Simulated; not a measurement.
**Si2Mo (I4/mmm): relaxation of cell and ions in Python**

Wanted for Si2Mo (I4/mmm): a relaxation of cell and ions.

Program: an electronic-structure code through its Python package. Level of theory: DFT PBE, plane waves, PAW. These are calculated values, not measurements.

## (1) Starting point

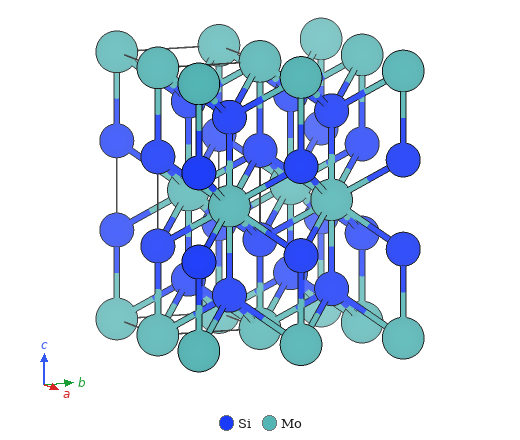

The starting structure, viewed slightly off an axis; silicon blue, molybdenum teal. 2×2×1 cells are drawn. The cell is the conventional one. Atoms on cell faces are repeated.

No structure file is read: the coordinates are typed or built in the script.

## (2) Script

File si2mo_vcrelax.py:

```python
"""Relax cell and ions of Si2Mo."""

import dft as az
from ase.data import atomic_numbers
import matplotlib.pyplot as plt
import numpy as np
import spglib

def edges_and_angles(cell):
    cell = np.asarray(cell)
    a, b, c = np.linalg.norm(cell, axis=1)
    cosines = cell[1] @ cell[2] / (b * c), cell[0] @ cell[2] / (a * c), cell[0] @ cell[1] / (a * b)
    return (a, b, c, *np.degrees(np.arccos(cosines)))


def main() -> None:
    cell = (
        az.Lattice.of((-1.6, 1.6, 3.9305), (1.6, -1.6, 3.9305), (1.6, 1.6, -3.9305))
        .atom("Si", (0.333, 0.333, 0.0))
        .atom("Si", (0.667, 0.667, 0.0))
        .atom("Mo", (0.0, 0.0, 0.0))
    )

    # a pressure is positive in compression
    calculation = (
        cell.calculation()
        .kpoints(spacing=0.27)  # symmetry reduces this mesh to its irreducible points
        .basis(510)
        .occupations("Fermi-Dirac", width=0.05)  # fractional filling near the Fermi level
        .relax(pressure=300 * az.kbar, stress_tolerance=0.05)
    )
    steps = []


    def collect(event):
        if event["event"] == "relax_step":
            steps.append(event["data"])


    done = calculation.session().plan().execute(on_event=collect)
    summary = done.report
    print("step   energy (eV)     max comp. (eV/A)   P (GPa)  SCF")
    for s in steps:
        print(f"{s['step']:4d} {s['lagrangian_ev']:15.5f} {s['allowed_force_max_ev_ang']:12.4f} {s['pressure_gpa']:10.3f} {s['n_scf']:5d}")

    first, last = steps[0], steps[-1]
    symbols = [site.symbol for site in done.lattice.sites]
    print(f"energy gained {first['lagrangian_ev'] - last['lagrangian_ev']:.4f} eV in {len(steps) - 1} steps")
    for label, vectors in (("before", first["cell_ang"]), ("after", done.lattice.cell_ang)):
        print(label, "a b c (A) {:.4f} {:.4f} {:.4f}  angles {:.2f} {:.2f} {:.2f}".format(*edges_and_angles(vectors)), f" V = {abs(np.linalg.det(vectors)):.3f} A^3")
    print("final stress xx yy zz (GPa, compression positive):", np.round(np.diag(summary["stress_gpa"]), 3) + 0.0)

    fig, (top, bottom) = plt.subplots(2, 1, sharex=True, figsize=(4.5, 4))
    top.plot([s["lagrangian_ev"] - last["lagrangian_ev"] for s in steps], "o-")
    top.set_ylabel("E - E(final) (eV)")
    bottom.semilogy([max(s["allowed_force_max_ev_ang"], 1e-6) for s in steps], "s-")
    bottom.set(xlabel="step", ylabel="largest force (eV/A)")
    fig.tight_layout()
    fig.savefig("relax.png", dpi=100)

    print("atom   start x y z (A)              end x y z (A)")
    for symbol, a, b in zip(symbols, first["positions_ang"], last["positions_ang"]):
        print(f"{symbol:3s}", " ".join(f"{v:8.4f}" for v in a), "  ", " ".join(f"{v:8.4f}" for v in b))

    change = np.array(last["positions_ang"]) @ np.linalg.inv(last["cell_ang"]) - np.array(first["positions_ang"]) @ np.linalg.inv(first["cell_ang"])
    moved = np.linalg.norm(change @ np.array(last["cell_ang"]), axis=1)
    print("displacement within the cell, strain taken out (A):", " ".join(f"{s}:{d:.3f}" for s, d in zip(symbols, moved)))

    fractions = [site.position_frac for site in done.lattice.sites]
    numbers = [atomic_numbers[s] for s in symbols]
    for tolerance in (1e-3, 1e-2, 1e-1):
        print(f"space group at {tolerance} A:", spglib.get_spacegroup((done.lattice.cell_ang, fractions, numbers), symprec=tolerance))

    n_atoms = len(summary["lattice"]["sites"])
    print("F =", round(summary["free_energy_ev"], 4), "eV for", n_atoms, "atoms")
    print("E(sigma -> 0) =", round(summary["energy_sigma0_ev"], 4), "eV, TS =", round(summary["entropy_ts_ev"], 5), "eV")
    print("closed by", summary["closed_by"], "after", summary["n_iterations"], "iterations")


if __name__ == "__main__":
    main()
```

## (3) The run

Started as:

```sh
python si2mo_vcrelax.py
```

The log of the run:

```text
step   energy (eV)     max comp. (eV/A)   P (GPa)  SCF
   1     -6229.11851       0.2768      2.236     6
   2     -6228.45736       0.3083     42.933     6
   3     -6228.79362       0.0141     28.136     5
   4     -6228.75060       0.0181     30.221     4
   5     -6228.75494       0.0028     29.986     4
   6     -6228.75485       0.0001     30.000     3
   7     -6228.75467       0.0000     30.002     4
energy gained -0.3638 eV in 6 steps
before a b c (A) 4.5353 4.5353 4.5353  angles 138.68 138.68 59.86  V = 40.248 A^3
after a b c (A) 4.3923 4.3923 4.3923  angles 138.84 138.84 59.61  V = 36.335 A^3
final stress xx yy zz (GPa, compression positive): [30.002 30.002 30.001]
atom   start x y z (A)              end x y z (A)
Si    0.0000   0.0000   2.6177     -0.0000   0.0000   2.5418
Si    0.0000   0.0000   5.2433     -0.0000   0.0000   5.0806
Mo    0.0000   0.0000   0.0000      0.0000  -0.0000   0.0000
displacement within the cell, strain taken out (A): Si:0.004 Si:0.004 Mo:0.000
space group at 0.001 A: I4/mmm (139)
space group at 0.01 A: I4/mmm (139)
space group at 0.1 A: I4/mmm (139)
F = -6228.7547 eV for 3 atoms
E(sigma -> 0) = -6228.7533 eV, TS = 0.00277 eV
closed by deck_thresholds after 4 iterations
```

Run time: 17 s. Hardware: 1 thread of Intel Xeon 6975P-C (Granite Rapids), shared host; peak memory 0.53 GiB.

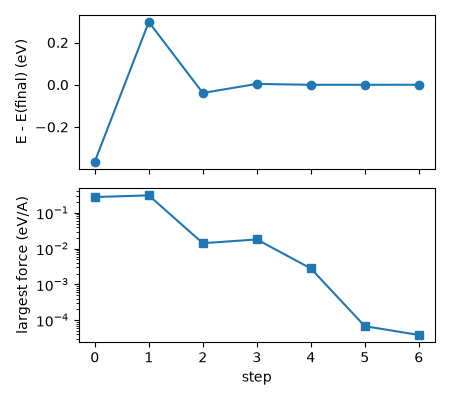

relax.png, as the script drew it.

Lines on the test bed's own set-up are left out of the output.

## (4) What the engine kept of the run

From the engine's report, whether the script printed it or not:

```
                                                                  item        value
                                                     SCF cycles in all           32
                                                       k-points solved          126
                                                           plane waves          927
                                                                 bands           15
                                                     valence electrons           22
                                                      free energy (eV)  -6228.75467
                                                      Fermi level (eV)       17.956
lowest empty less highest filled level on the mesh, by band count (eV)       -1.020
                              pressure (GPa; positive when compressed)        30.00
```

## (5) How the relaxation went

Relaxation path:

| step | energy from step 1 (eV/cell) | largest force component (eV/Å) | pressure (GPa) | volume (Å³) |
| --- | --- | --- | --- | --- |
| 1 | 0.0000 | 0.2768 | 2.24 | 40.25 |
| 2 | 0.6612 | 0.3083 | 42.93 | 35.04 |
| 3 | 0.3249 | 0.0141 | 28.14 | 36.55 |
| 4 | 0.3679 | 0.0181 | 30.22 | 36.31 |
| 5 | 0.3636 | 0.0028 | 29.99 | 36.34 |
| 6 | 0.3637 | 0.0001 | 30.00 | 36.33 |
| 7 | 0.3638 | 0.0000 | 30.00 | 36.33 |

Step 1 is the start. Step 7 repeats the geometry before it on a plane-wave basis chosen anew for that cell, so its energy need not be comparable with the rows above.

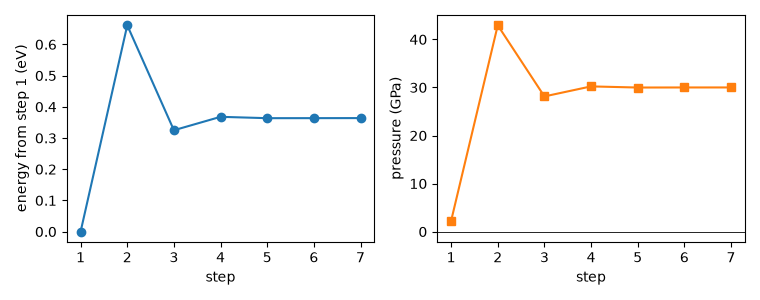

Energy and pressure along the relaxation.

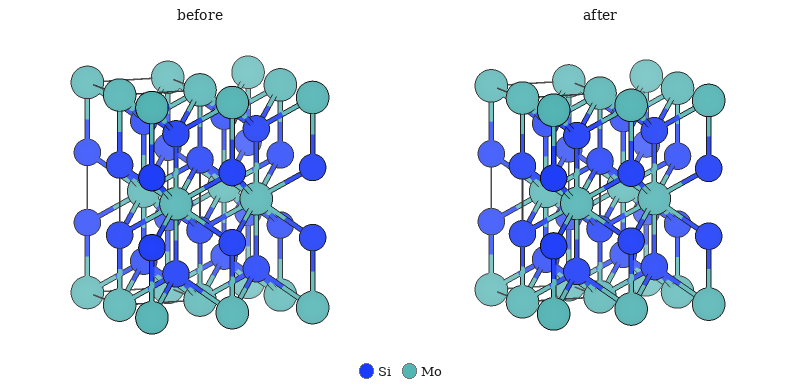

Before and after, at one scale.

Lengths and angles in the start's conventional setting:

«Before» is this run's own start.

|  | before | after | change |
| --- | --- | --- | --- |
| a (Å) | 3.200 | 3.088 | -3.5 % |
| b (Å) | 3.200 | 3.088 | -3.5 % |
| c (Å) | 7.861 | 7.622 | -3.0 % |
| volume (Å³/atom) | 13.42 | 12.11 | -9.7 % |
| shortest distance (Å) | 2.612 | 2.526 | -3.3 % |
| space group (0.01 Å) | I4/mmm | I4/mmm | same |

The run keeps the 16 symmetry operations of the start, so it could not have lowered the symmetry.

Under a set pressure the enthalpy E + pV is minimised, so E itself may rise.

## (6) Again, from the shell

The engine's input of that run, saved to a file, gives the whole log.

File input.yaml:

```yaml
crystal:
  lattice:
    - [-1.6, 1.6, 3.9305]
    - [1.6, -1.6, 3.9305]
    - [1.6, 1.6, -3.9305]
  atoms:
    - { symbol: Si, position: [0.333, 0.333, 0.0] }
    - { symbol: Si, position: [0.667, 0.667, 0.0] }
    - { symbol: Mo, position: [0.0, 0.0, 0.0] }
basis:
  ecutwfc: 510.0
kpoints:
  mp_grid: { kspacing: 0.27 }
scf:
  occupations: { method: fermi_dirac, width: 0.05 }
relax:
  cell: { p_target: 30.0, stress_tol: 0.05 }
```

Started as:

```sh
dft run input.yaml --threads 1 --pin off --max-ram 3072MiB --backend cpu --events-out ev --progress --plain --runs-dir out
```

The log of the run, shortened:

```text
Warning: RAYON_NUM_THREADS=1 ignored (pool sized by the plan → 1); use --threads N
[...]
Pseudopotentials: kind: paw
Pseudopotential: Si, paw, valence charge 4, recommended cutoff 420 eV (normal), Si.paw
Pseudopotential: Mo, paw, valence charge 14, recommended cutoff 420 eV (normal), Mo.paw
Functional definition: PBE
[...]
Crystal: 3 atoms, lattice volume = 40.248 Å³
Basis set: ecut = 510 eV, 1079 PW (Γ), FFT grids on a1+a3, a2+a3, a3, exchange–correlation on 48×48×72 points (8 copies of the dense FFT grid, shifted against one another)
Bands: 15, of which v1, the nominal top of the filled ones, is band 11 counted from 1 (10 counted from 0)
Symmetry: 16 space group operations
Space group: I4/mmm (ITA 139), of the structure as read, at distance tolerance 3.4e-5 Å
k-points: 126 of 1331
[...]
  atom   2  Si    -0.00000000    -0.00000000    -0.00003827
  atom   3  Mo    -0.00000000     0.00000000     0.00000000
[...]
--- Stress (GPa, compression-positive) ---
       30.002021      -0.000000      -0.000000
       -0.000000      30.002021       0.000000
        0.000000       0.000000      30.001225
  P = ⅓ Tr σ = 30.0018 GPa (300.018 kbar)
--- Relaxed structure (6 steps of the walk, 6 accepted, 1 SCFs on fresh bases) ---
  F+E_penalty+E_count = -6228.75467434 eV   max|allowed force component| = 3.827e-5 eV/Å   (the final SCF, on the basis selected at the relaxed cell)
  cell:  # Å, volume = 36.3349 Å³
    - [-1.5438325357761276, 1.5438325357761276, 3.811219251713804]
    - [1.5438325357761276, -1.5438325357761276, 3.811219251713804]
    - [1.5438325357761276, 1.5438325357761276, -3.811219251713804]
  atoms:
    - { symbol: Si, position: [0.333465765655599, 0.333465765655599, -6.630575952841961e-33] }
    - { symbol: Si, position: [0.6665342343444008, 0.6665342343444008, -6.527567735273533e-33] }
    - { symbol: Mo, position: [2.2067465665650797e-19, 2.2067465665652135e-19, 1.325706855599365e-32] }
```

It took 16 s on 1 thread of Intel Xeon 6975P-C (Granite Rapids), shared host; peak memory 0.45 GiB.

Script and command line differ by 0.000 meV in the energy.

## (7) Results

| quantity | value |
| --- | --- |
| free energy | -6228.7547 eV (-2076.2516 eV/atom) |
| moves of the relaxation | 5 |
| last largest force component | 0.0000 eV/Å |
| relaxed conventional cell | a = 3.088 Å, b = 3.088 Å, c = 7.622 Å, α = 90.00°, β = 90.00°, γ = 90.00° |
| space group at the end | I4/mmm |

In words: Over 5 moves the cell shrank by 9.7 % in volume under the 30 GPa asked, and the space group stayed I4/mmm. Part of the cell is held or a pressure is applied, so the end point needn't be the zero-pressure lattice. At a fixed pressure a relaxation lowers the enthalpy F + PV, while F alone can rise. Energies along a relaxation are free energies. Rows at an unchanged volume are solved on a plane-wave basis chosen afresh for that cell, so the energy jumps there and such rows are no steps of the walk. Edges and angles that the script prints are those of the cell as typed, here a primitive one. Symmetry holds the cell in this phase, whether or not it is the stable one at this pressure. No functional is typed, so the default, PBE, holds.
